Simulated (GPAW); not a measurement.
## How MgTe absorbs and reflects light

Aim: the dielectric function of MgTe, and the optical constants that follow from it.

Calculated with GPAW 26.7.0; DFT, PBE, plane-wave PAW (GPAW data sets), scalar-relativistic, RPA, optical limit.

**1. The structure**

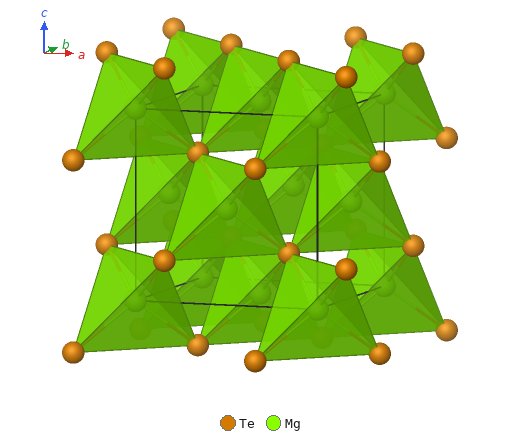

The cell as given, slightly off an axis (tellurium orange, magnesium green). This picture shows the conventional cell, with its axes. Some periodic images of atoms are drawn too.

Coordinates:

```cif
data_structure
_symmetry_space_group_name_H-M 'F-43m'
_symmetry_Int_Tables_number 216
_cell_length_a 6.4640
_cell_length_b 6.4640
_cell_length_c 6.4640
_cell_angle_alpha 90.000
_cell_angle_beta 90.000
_cell_angle_gamma 90.000
_cell_volume 270.09
loop_
_atom_site_label
_atom_site_type_symbol
_atom_site_symmetry_multiplicity
_atom_site_Wyckoff_symbol
_atom_site_fract_x
_atom_site_fract_y
_atom_site_fract_z
_atom_site_occupancy
Te1 Te 4 d 0.25000 0.25000 0.75000 1
Mg1 Mg 4 a 0.00000 0.00000 0.00000 1
```

**2. Dielectric function, RPA**

Transitions between filled and empty bands, summed over the zone, give the optical response, so mesh, band count and broadening shape it.

The induced potential is part of this response.

Input file df.py:

```python
from gpaw.response.df import DielectricFunction

df = DielectricFunction('full.gpw', frequencies={'type': 'nonlinear', 'domega0': 0.03, 'omega2': 8},
                        ecut=50,
                        eta=0.15,
                        nbands=40,
                        txt='df.txt')
for direction in ['x']:
    df.get_dielectric_function(xc='RPA', direction=direction, filename=f'df_{direction}.csv')
```

On the command line:

```
> OMP_NUM_THREADS=1 python df.py
```

Numbers of over 12 decimals in the logs are rounded to 6 here.

Log:

```text
Using integrator: PointIntegrator
NonLinearFrequencyDescriptor(from 0.000 to 107.836 eV, 547 points)
Nonperiodic BCs:  [False False False]
Using integrator: PointIntegrator
NonLinearFrequencyDescriptor(from 0.000 to 107.836 eV, 547 points)
Nonperiodic BCs:  [False False False]

Calculating chi0 body with:
    Ground state adapter containing:
    Number of spins: 1
    Number of kpoints: 729
    Number of irreducible kpoints: 35
    Number of completely occupied states: 8
    Number of partially occupied states: 8

    Linear response parametrization:
    q_c: [0.0, 0.0, 0.0]
    Number of frequency points: 547
    Planewave cutoff: 50.0
    Number of bands: 40
    Number of planewaves: 59
    Broadening (eta): 0.15

Integrating chi0 body.

Symmetries of q_c:
    Direct symmetries (Uq -> q): 24
    Indirect symmetries (TUq -> q): 24
In total 48 allowed symmetries.

35 groups of equivalent kpoints. 95.198903% reduction.

Integral kind: spectral function

Calculating chi0 optical extensions with:
    Ground state adapter containing:
    Number of spins: 1
    Number of kpoints: 729
    Number of irreducible kpoints: 35
    Number of completely occupied states: 8
    Number of partially occupied states: 8

    Linear response parametrization:
    Number of frequency points: 547
    Planewave cutoff: 50.0
    Number of bands: 40
    Number of planewaves: 59
    Broadening (eta): 0.15
Integrating chi0 head and wings.

Symmetries of q_c:
    Direct symmetries (Uq -> q): 24
    Indirect symmetries (TUq -> q): 24
In total 48 allowed symmetries.

35 groups of equivalent kpoints. 95.198903% reduction.

Integral kind: spectral function wings
```

Run time: 8.8 s. Hardware: 1 thread of Arm Neoverse V1, shared host; peak memory 0.29 GiB.

This step gave:

```
electronic dielectric constant ε∞, mean over x, y and z (by symmetry where fewer were run) : 4.936
main peak of Im epsilon, first axis                                                        : 4.697 eV
```

Values under the direct gap are tails of Lorentzian lines. Table of Im ε, E ∥ x by photon energy; read off at these points:

```csv
photon energy (eV),"Im ε, E ∥ x"
0.0,0
1.0,0.0548
2.0,0.193
3.0,1.56
4.0,4.88
4.7,9.98
5.0,8.23
6.0,4.95
7.0,3.87
8.0,2.61
9.0,1.88
10.0,1.15
11.0,0.750
12.0,0.537
13.0,0.431
```

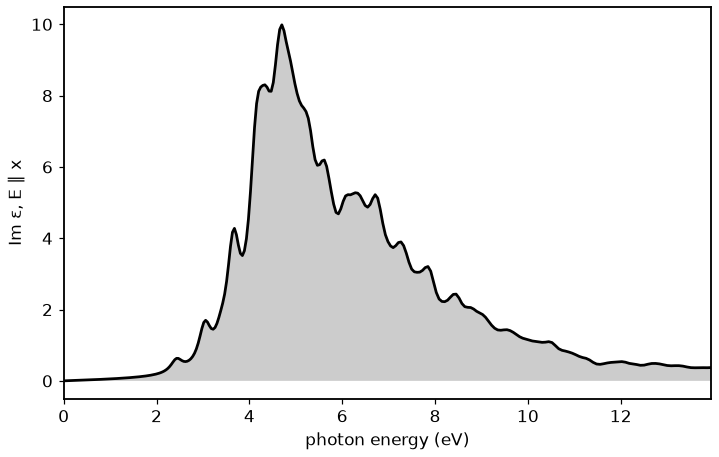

Im ε, E ∥ x against photon energy.

The Re ε, E ∥ x by photon energy:

```csv
photon energy (eV),"Re ε, E ∥ x"
0,4.94
1,5.11
2,5.80
3,7.37
4,9.62
5,1.38
6,0.648
7,-1.14
8,-1.50
9,-1.04
10,-0.682
11,-0.509
12,-0.0632
13,0.107
```

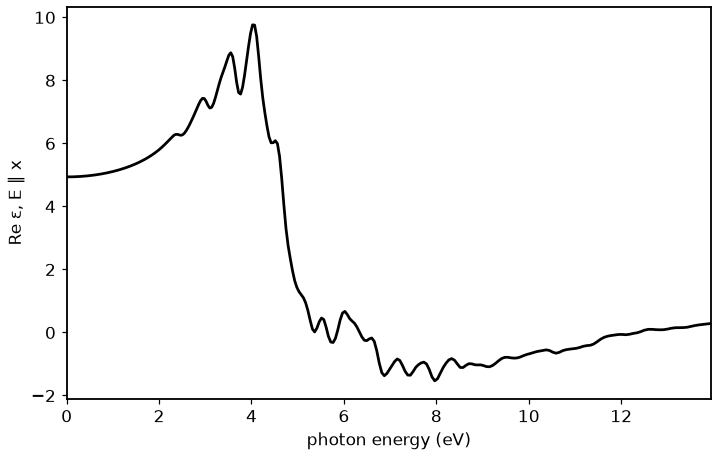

Re ε, E ∥ x against photon energy.

Refractive index n and extinction k against photon energy:

```csv
photon energy (eV),n,k
0,2.22,0
1,2.26,0.0121
2,2.41,0.0401
3,2.73,0.286
4,3.19,0.764
5,2.20,1.87
6,1.68,1.47
7,1.20,1.61
8,0.869,1.50
9,0.743,1.26
10,0.574,1.01
11,0.446,0.841
12,0.489,0.549
13,0.525,0.411
```

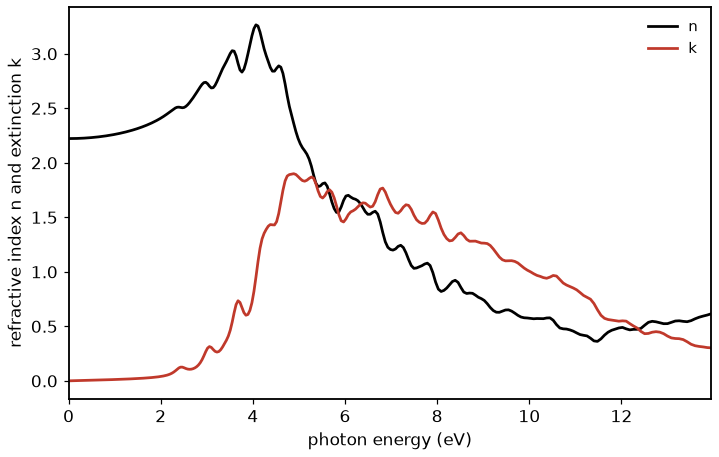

Refractive index n and extinction k, plotted against photon energy.

Values under the direct gap are tails of Lorentzian lines. Table of Im ε, E ∥ x by photon energy; read off at these points:

```csv
photon energy (eV),without local fields,with local fields
0.0,0,0
1.0,0.0716,0.0548
2.0,0.244,0.193
3.0,1.87,1.56
4.0,7.15,4.88
4.7,13.6,9.98
5.0,10.9,8.23
6.0,7.95,4.95
7.0,4.02,3.87
8.0,2.21,2.61
9.0,1.50,1.88
10.0,0.930,1.15
11.0,0.562,0.750
12.0,0.517,0.537
13.0,0.430,0.431
```

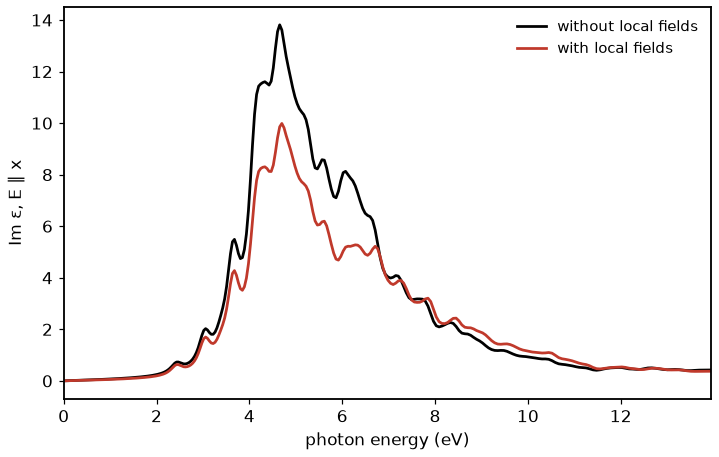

Im ε, E ∥ x, plotted against photon energy.

The loss function −Im 1/ε at q → 0, E ∥ x has structure finer than the step of the table below, so its rows give means over 1 eV, whole bins alone (the curve runs from 0 to 14.0 eV). Peaks (eV: height): 12.4: 2.28.

Values under the direct gap are tails of Lorentzian lines. Loss function −Im 1/ε at q → 0, E ∥ x against energy loss; means over each step:

```csv
energy loss (eV),"loss function −Im 1/ε at q → 0, E ∥ x"
1,0.00214
2,0.00738
3,0.0219
4,0.0547
5,0.116
6,0.189
7,0.226
8,0.321
9,0.426
10,0.635
11,0.971
12,1.95
13,2.10
```

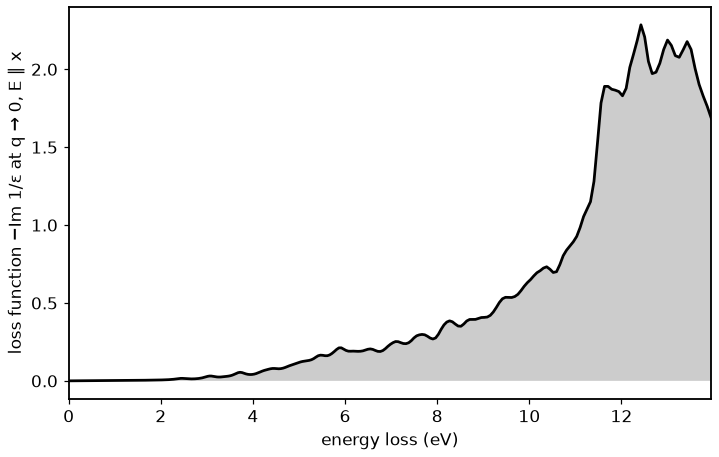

Loss function −Im 1/ε at q → 0, E ∥ x, plotted against energy loss.

At chosen wavelengths:

```csv
wavelength (nm),n,k,R (%),1/α
1550,2.25,0.009,14.7,13 µm
1064,2.27,0.015,15.2,5.7 µm
633,2.40,0.038,16.9,1.3 µm
532,2.50,0.096,18.5,440 nm
405,2.70,0.314,21.7,103 nm
365,2.90,0.350,24.4,83 nm
248,2.20,1.866,35.9,11 nm
```

Below the direct gap, k and the depth come from the tails of the Lorentzian lines, not from transitions.

Rows near the edge hang on the gap, which this functional as a rule makes too small, and phonon-assisted absorption is left out.

**3. What came out**

* electronic dielectric constant ε∞, mean over x, y and z (by symmetry where fewer were run) (RPA): 4.94
* main peak of Im epsilon, first axis: 4.70 eV

At this level (PBE, RPA) MgTe has ε∞ = 4.94 and n = 2.25 at 1550 nm, and Im ε peaks at 4.7 eV. Local fields change the static value along x from 5.94 to 4.94 (-17 %). Distinct maxima of Im ε, read by a parabola through the highest points, lie at 3.67 eV (4.3), 4.70 eV (10.0) and 6.29 eV (5.3). Excitons and phonon-assisted transitions are missing; PBE gaps are as a rule too small, which pulls the onset down and ε∞ up. Spin-orbit coupling is left out although heavy atoms are present. The sum runs over mesh points, so small or evenly spaced maxima can still be ripples of the mesh.

[Machine, clock and banner lines and Python warnings are left out of the logs.]

[Logs are printed without paths, hosts, clocks, repeated set-up lines and the standing remarks that a program may print on its own settings, such as how far it seeks lower states.]

[Hosts, paths, dates, database ids (printed as entryN), source tags and the programs' standing remarks are cut or masked in the printed files.]
